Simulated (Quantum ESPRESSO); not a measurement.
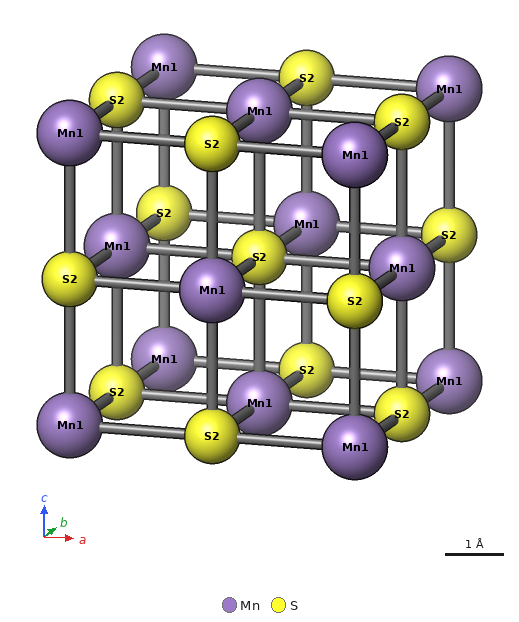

Figure 1. The input geometry (ball-and-stick view of the cell 4 times as large as that of the calculation, set on its symmetry axes, seen slightly off an axis; atoms are numbered from 1 in the order of the input). Near neighbours in the crystal (not all of them lie inside the picture): Mn has 6 S at 2.60 Å; S has 6 Mn at 2.60 Å.

## Run report: MnS, band-structure run (part 1 of 2)

The run: band-structure run of MnS (Fm-3m, 2 atoms in the cell). Method and program: Kohn-Sham DFT of a periodic cell, PBE with D3, PseudoDojo 0.5 SR PBE standard (Quantum ESPRESSO 7.5).

The structure derives from an entry of the Crystallography Open Database.

Input
```
&CONTROL
  calculation = 'scf'
  prefix = 'pwscf'
  outdir = './tmp'
  pseudo_dir = './pseudo'
  tprnfor = .true.
  tstress = .true.
  disk_io = 'low'
/
&SYSTEM
  ibrav = 0
  nat = 2
  ntyp = 2
  ecutwfc = 96
  nbnd = 40
  occupations = 'smearing'
  smearing = 'mp'
  degauss = 0.01469973
  noncolin = .true.
  starting_magnetization(1) = 0.2667
  angle1(1) = 0
  angle2(1) = 0
  starting_magnetization(2) = 0
  vdw_corr = 'grimme-d3'
  dftd3_version = 3
/
&ELECTRONS
  conv_thr = 4d-10
  electron_maxstep = 120
  mixing_beta = 0.3
/
ATOMIC_SPECIES
Mn    54.9380 Mn.upf
S     32.0600 S.upf
CELL_PARAMETERS angstrom
   0.0000000000    2.6045000000    2.6045000000
   2.6045000000    0.0000000000    2.6045000000
   2.6045000000    2.6045000000    0.0000000000
ATOMIC_POSITIONS angstrom
Mn     0.0000000000    0.0000000000    0.0000000000
S      2.6045000000    2.6045000000    2.6045000000
K_POINTS automatic
6 6 6 0 0 0
```

File bands.in
```
&CONTROL
  calculation = 'bands'
  prefix = 'pwscf'
  outdir = './tmp'
  pseudo_dir = './pseudo'
  disk_io = 'low'
  verbosity = 'high'
/
&SYSTEM
  ibrav = 0
  nat = 2
  ntyp = 2
  ecutwfc = 96
  nbnd = 40
  occupations = 'smearing'
  smearing = 'mp'
  degauss = 0.01469973
  noncolin = .true.
  starting_magnetization(1) = 0.2667
  angle1(1) = 0
  angle2(1) = 0
  starting_magnetization(2) = 0
  vdw_corr = 'grimme-d3'
  dftd3_version = 3
/
&ELECTRONS
  conv_thr = 1d-08
  electron_maxstep = 120
  mixing_beta = 0.3
  diago_full_acc = .true.
/
ATOMIC_SPECIES
Mn    54.9380 Mn.upf
S     32.0600 S.upf
CELL_PARAMETERS angstrom
   0.0000000000    2.6045000000    2.6045000000
   2.6045000000    0.0000000000    2.6045000000
   2.6045000000    2.6045000000    0.0000000000
ATOMIC_POSITIONS angstrom
Mn     0.0000000000    0.0000000000    0.0000000000
S      2.6045000000    2.6045000000    2.6045000000
K_POINTS crystal
60
 0.0000000000  0.0000000000  0.0000000000 1
 0.0625000000  0.0000000000  0.0625000000 1
 0.1250000000  0.0000000000  0.1250000000 1
 0.1875000000  0.0000000000  0.1875000000 1
 0.2500000000  0.0000000000  0.2500000000 1
 0.3125000000  0.0000000000  0.3125000000 1
 0.3750000000  0.0000000000  0.3750000000 1
 0.4375000000  0.0000000000  0.4375000000 1
 0.5000000000  0.0000000000  0.5000000000 1
 0.5000000000  0.0625000000  0.5625000000 1
 0.5000000000  0.1250000000  0.6250000000 1
 0.5000000000  0.1875000000  0.6875000000 1
 0.5000000000  0.2500000000  0.7500000000 1
 0.4375000000  0.3125000000  0.7500000000 1
 0.3750000000  0.3750000000  0.7500000000 1
 0.3375000000  0.3375000000  0.6750000000 1
 0.3000000000  0.3000000000  0.6000000000 1
 0.2625000000  0.2625000000  0.5250000000 1
 0.2250000000  0.2250000000  0.4500000000 1
 0.1875000000  0.1875000000  0.3750000000 1
 0.1500000000  0.1500000000  0.3000000000 1
 0.1125000000  0.1125000000  0.2250000000 1
 0.0750000000  0.0750000000  0.1500000000 1
 0.0375000000  0.0375000000  0.0750000000 1
 0.0000000000  0.0000000000  0.0000000000 1
 0.0625000000  0.0625000000  0.0625000000 1
 0.1250000000  0.1250000000  0.1250000000 1
 0.1875000000  0.1875000000  0.1875000000 1
 0.2500000000  0.2500000000  0.2500000000 1
 0.3125000000  0.3125000000  0.3125000000 1
 0.3750000000  0.3750000000  0.3750000000 1
 0.4375000000  0.4375000000  0.4375000000 1
 0.5000000000  0.5000000000  0.5000000000 1
 0.5250000000  0.4500000000  0.5250000000 1
 0.5500000000  0.4000000000  0.5500000000 1
 0.5750000000  0.3500000000  0.5750000000 1
 0.6000000000  0.3000000000  0.6000000000 1
 0.6250000000  0.2500000000  0.6250000000 1
 0.5833333333  0.2500000000  0.6666666667 1
 0.5416666667  0.2500000000  0.7083333333 1
 0.5000000000  0.2500000000  0.7500000000 1
 0.5000000000  0.2857142857  0.7142857143 1
 0.5000000000  0.3214285714  0.6785714286 1
 0.5000000000  0.3571428571  0.6428571429 1
 0.5000000000  0.3928571429  0.6071428571 1
 0.5000000000  0.4285714286  0.5714285714 1
 0.5000000000  0.4642857143  0.5357142857 1
 0.5000000000  0.5000000000  0.5000000000 1
 0.4821428571  0.4821428571  0.5357142857 1
 0.4642857143  0.4642857143  0.5714285714 1
 0.4464285714  0.4464285714  0.6071428571 1
 0.4285714286  0.4285714286  0.6428571429 1
 0.4107142857  0.4107142857  0.6785714286 1
 0.3928571429  0.3928571429  0.7142857143 1
 0.3750000000  0.3750000000  0.7500000000 1
 0.6250000000  0.2500000000  0.6250000000 1
 0.5937500000  0.1875000000  0.5937500000 1
 0.5625000000  0.1250000000  0.5625000000 1
 0.5312500000  0.0625000000  0.5312500000 1
 0.5000000000  0.0000000000  0.5000000000 1
```

Hardware: 1 thread of Arm Neoverse V1, 24 GiB of memory available, shared host.

Launched with:
```bash
OMP_NUM_THREADS=1 pw.x -in pw.in > pw.out
OMP_NUM_THREADS=1 pw.x -in bands.in > bands.out
```

The program's output
```
This program is part of the open-source Quantum ESPRESSO suite
     for quantum simulation of materials; please cite
         "P. Giannozzi et al., J. Phys.:Condens. Matter 21 395502 (2009);
         "P. Giannozzi et al., J. Phys.:Condens. Matter 29 465901 (2017);
         "P. Giannozzi et al., J. Chem. Phys. 152 154105 (2020);
          URL
     in publications or presentations arising from this work. More details at

     Fixed quantization axis for GGA:     0.000000    0.000000    1.000000
     Message from routine setup:
     using ibrav=0 with symmetry is DISCOURAGED, use correct ibrav instead

     G-vector sticks info
     --------------------
     sticks:   dense  smooth     PW     G-vecs:    dense   smooth      PW
     Sum        1285    1285    379                30395    30395    4813

     Using Slab Decomposition

     bravais-lattice index     =            0
     lattice parameter (alat)  =       6.9605  a.u.
     unit-cell volume          =     238.4513 (a.u.)^3
     number of atoms/cell      =            2
     number of atomic types    =            2
     number of electrons       =        21.00
     number of Kohn-Sham states=           40
     kinetic-energy cutoff     =      96.0000  Ry
     charge density cutoff     =     384.0000  Ry
     scf convergence threshold =      4.0E-10
     mixing beta               =       0.3000
     number of iterations used =            8  plain     mixing
     Exchange-correlation= PBE
                           (   1   4   3   4   0   0   0)
     Noncollinear calculation without spin-orbit

     celldm(1)=   6.960465  celldm(2)=   0.000000  celldm(3)=   0.000000
     celldm(4)=   0.000000  celldm(5)=   0.000000  celldm(6)=   0.000000

     crystal axes: (cart. coord. in units of alat)
               a(1) = (   0.000000   0.707107   0.707107 )
               a(2) = (   0.707107   0.000000   0.707107 )
               a(3) = (   0.707107   0.707107   0.000000 )

     reciprocal axes: (cart. coord. in units 2 pi/alat)
               b(1) = ( -0.707107  0.707107  0.707107 )
               b(2) = (  0.707107 -0.707107  0.707107 )
               b(3) = (  0.707107  0.707107 -0.707107 )

     PseudoPot. # 1 for Mn read from file:
     Mn.upf
     Pseudo is Norm-conserving + core correction, Zval = 15.0
     Generated using ONCVPSP code by D. R. Hamann
     Using radial grid of 1464 points,  6 beta functions with:
                l(1) =   0
                l(2) =   0
                l(3) =   1
                l(4) =   1
                l(5) =   2
                l(6) =   2

     PseudoPot. # 2 for S  read from file:
     S.upf
     Pseudo is Norm-conserving + core correction, Zval =  6.0
     Generated using ONCVPSP code by D. R. Hamann
     Using radial grid of 1148 points,  6 beta functions with:
                l(1) =   0
                l(2) =   0
                l(3) =   1
                l(4) =   1
                l(5) =   2
                l(6) =   2

     atomic species   valence    mass     pseudopotential
     Mn               15.00    54.93800     Mn( 1.00)
     S                 6.00    32.06000     S ( 1.00)

     16 Sym. Ops., with inversion, found

   Cartesian axes

     site n.     atom                  positions (alat units)
         1        Mn     tau(   1) = (   0.0000000   0.0000000   0.0000000  )
         2        S      tau(   2) = (   0.7071068   0.7071068   0.7071068  )

     --------------------------------------------
     DFT-D3 Dispersion Correction (3-body terms):
     --------------------------------------------
       Reference C6 values for interpolation:

         atom   Coordination number   C6
         S          0.000           268.01
         S          0.995           261.99
         S          1.990           251.62
         Mn         0.000          1605.50
         Mn         1.641           479.11
         Mn         9.885           227.69

       Values used:

         atom   Coordination number  R0_AB[au]  C6      C8
         Mn         4.880            3.351    479.11  48433.79
         S          4.739            3.128    251.62  12327.25

         Molecular C6 ( Ry / a.u.^6 ) =      1414.86

     number of k points=    30  Methfessel-Paxton smearing, width (Ry)=  0.0147
                       cart. coord. in units 2pi/alat
        k(    1) = (   0.0000000   0.0000000   0.0000000), wk =   0.0046296
        k(    2) = (   0.1178511   0.1178511  -0.1178511), wk =   0.0370370
        k(    3) = (   0.2357023   0.2357023  -0.2357023), wk =   0.0370370
        k(    4) = (  -0.3535534  -0.3535534   0.3535534), wk =   0.0185185
        k(    5) = (   0.2357023   0.0000000  -0.0000000), wk =   0.0185185
        k(    6) = (   0.3535534   0.1178511  -0.1178511), wk =   0.0740741
        k(    7) = (  -0.2357023  -0.4714045   0.4714045), wk =   0.0740741
        k(    8) = (  -0.1178511  -0.3535534   0.3535534), wk =   0.0740741
        k(    9) = (   0.0000000  -0.2357023   0.2357023), wk =   0.0370370
        k(   10) = (   0.4714045   0.0000000  -0.0000000), wk =   0.0185185
        k(   11) = (  -0.1178511  -0.5892557   0.5892557), wk =   0.0740741
        k(   12) = (  -0.0000000  -0.4714045   0.4714045), wk =   0.0370370
        k(   13) = (  -0.7071068   0.0000000   0.0000000), wk =   0.0092593
        k(   14) = (  -0.2357023  -0.4714045   0.7071068), wk =   0.0370370
        k(   15) = (  -0.1178511  -0.3535534   0.5892557), wk =   0.0740741
        k(   16) = (  -0.7071068   0.2357023   0.0000000), wk =   0.0185185
        k(   17) = (  -0.0000000   0.0000000   0.2357023), wk =   0.0092593
        k(   18) = (   0.1178511  -0.1178511   0.3535534), wk =   0.0370370
        k(   19) = (  -0.4714045   0.4714045  -0.2357023), wk =   0.0370370
        k(   20) = (  -0.3535534   0.3535534  -0.1178511), wk =   0.0370370
        k(   21) = (  -0.2357023   0.2357023  -0.0000000), wk =   0.0185185
        k(   22) = (  -0.0000000   0.0000000   0.4714045), wk =   0.0092593
        k(   23) = (  -0.5892557   0.5892557  -0.1178511), wk =   0.0370370
        k(   24) = (  -0.4714045   0.4714045  -0.0000000), wk =   0.0185185
        k(   25) = (   0.0000000   0.0000000  -0.7071068), wk =   0.0046296
        k(   26) = (  -0.4714045   0.7071068  -0.2357023), wk =   0.0370370
        k(   27) = (   0.7071068  -0.2357023  -0.4714045), wk =   0.0370370
        k(   28) = (   0.5892557  -0.1178511  -0.3535534), wk =   0.0370370
        k(   29) = (   0.2357023  -0.0000000  -0.7071068), wk =   0.0185185
        k(   30) = (   0.0000000  -0.7071068   0.2357023), wk =   0.0185185

     Dense  grid:    30395 G-vectors     FFT dimensions: (  45,  45,  45)

     Generating pointlists ...
     new r_m :   0.2917 (alat units)  2.0302 (a.u.) for type    1
     new r_m :   0.2917 (alat units)  2.0302 (a.u.) for type    2

     Initial potential from superposition of free atoms

     starting charge      20.9994, renormalised to      21.0000

 ==============================================================================
     atom number    1 relative position :    0.0000   0.0000   0.0000
     charge :    13.231682  (integrated on a sphere of radius 0.292)
     magnetization :          0.000000    0.000000    3.477603
     magnetization/charge:    0.000000    0.000000    0.262824
     polar coord.: r, theta, phi [deg] :     3.477603    0.000000  360.000000

 ==============================================================================

 ==============================================================================
     atom number    2 relative position :    0.7071   0.7071   0.7071
     charge :     4.491275  (integrated on a sphere of radius 0.292)
     magnetization :          0.000000    0.000000    0.081158
     magnetization/charge:    0.000000    0.000000    0.018070
     polar coord.: r, theta, phi [deg] :     0.081158    0.000000  360.000000

 ==============================================================================
     Starting wfcs are   28 randomized atomic wfcs +   12 random wfcs

     Self-consistent Calculation

     iteration #  1     ecut=    96.00 Ry     beta= 0.30
     Davidson diagonalization with overlap
     ethr =  1.00E-02,  avg # of iterations =  8.3

     Threshold (ethr) on eigenvalues was too large:
     Diagonalizing with lowered threshold

     Davidson diagonalization with overlap
     ethr =  2.62E-04,  avg # of iterations =  3.3

     total energy              =    -239.94272370 Ry
     estimated scf accuracy    <       0.05546508 Ry

     total magnetization       =    -0.00    -0.00     4.54 Bohr mag/cell
     absolute magnetization    =     4.54 Bohr mag/cell

     iteration #  2     ecut=    96.00 Ry     beta= 0.30
     Davidson diagonalization with overlap
     ethr =  2.64E-04,  avg # of iterations =  1.7

     total energy              =    -239.95391508 Ry
     estimated scf accuracy    <       0.02210293 Ry

     total magnetization       =     0.00     0.00     4.59 Bohr mag/cell
     absolute magnetization    =     4.59 Bohr mag/cell

     iteration #  3     ecut=    96.00 Ry     beta= 0.30
     Davidson diagonalization with overlap
     ethr =  1.05E-04,  avg # of iterations =  1.9

     total energy              =    -239.95883297 Ry
     estimated scf accuracy    <       0.00421345 Ry

     total magnetization       =    -0.00     0.00     4.62 Bohr mag/cell
     absolute magnetization    =     4.62 Bohr mag/cell

     iteration #  4     ecut=    96.00 Ry     beta= 0.30
     Davidson diagonalization with overlap
     ethr =  2.01E-05,  avg # of iterations =  4.4

     total energy              =    -239.96003508 Ry
     estimated scf accuracy    <       0.00091590 Ry

     total magnetization       =     0.00    -0.00     4.66 Bohr mag/cell
     absolute magnetization    =     4.66 Bohr mag/cell

     iteration #  5     ecut=    96.00 Ry     beta= 0.30
     Davidson diagonalization with overlap
     ethr =  4.36E-06,  avg # of iterations =  4.4

     total energy              =    -239.96030203 Ry
     estimated scf accuracy    <       0.00003805 Ry

     total magnetization       =    -0.00     0.00     4.70 Bohr mag/cell
     absolute magnetization    =     4.70 Bohr mag/cell

     iteration #  6     ecut=    96.00 Ry     beta= 0.30
     Davidson diagonalization with overlap
     ethr =  1.81E-07,  avg # of iterations =  2.6

     total energy              =    -239.96030831 Ry
     estimated scf accuracy    <       0.00001483 Ry

     total magnetization       =    -0.00    -0.00     4.70 Bohr mag/cell
     absolute magnetization    =     4.70 Bohr mag/cell

     iteration #  7     ecut=    96.00 Ry     beta= 0.30
     Davidson diagonalization with overlap
     ethr =  7.06E-08,  avg # of iterations =  2.0

     total energy              =    -239.96031125 Ry
     estimated scf accuracy    <       0.00000029 Ry

     total magnetization       =    -0.00    -0.00     4.71 Bohr mag/cell
     absolute magnetization    =     4.71 Bohr mag/cell

     iteration #  8     ecut=    96.00 Ry     beta= 0.30
     Davidson diagonalization with overlap
     ethr =  1.40E-09,  avg # of iterations =  3.0

     total energy              =    -239.96031134 Ry
     estimated scf accuracy    <       0.00000026 Ry

     total magnetization       =     0.00     0.00     4.71 Bohr mag/cell
     absolute magnetization    =     4.71 Bohr mag/cell

     iteration #  9     ecut=    96.00 Ry     beta= 0.30
     Davidson diagonalization with overlap
     ethr =  1.25E-09,  avg # of iterations =  2.0

     total energy              =    -239.96031142 Ry
     estimated scf accuracy    <          9.6E-09 Ry

     total magnetization       =     0.00     0.00     4.71 Bohr mag/cell
     absolute magnetization    =     4.71 Bohr mag/cell

     iteration # 10     ecut=    96.00 Ry     beta= 0.30
     Davidson diagonalization with overlap
     ethr =  4.56E-11,  avg # of iterations =  2.0

     total energy              =    -239.96031143 Ry
     estimated scf accuracy    <          2.0E-09 Ry

     total magnetization       =     0.00    -0.00     4.71 Bohr mag/cell
     absolute magnetization    =     4.71 Bohr mag/cell

     iteration # 11     ecut=    96.00 Ry     beta= 0.30
     Davidson diagonalization with overlap
     ethr =  9.54E-12,  avg # of iterations =  2.0
```

Cost: the PBE+D3 band structure behind this (2 atoms in its input) took 7 min of wall time on one thread of Arm Neoverse V1. The machine was shared with other jobs, which can slow a run.
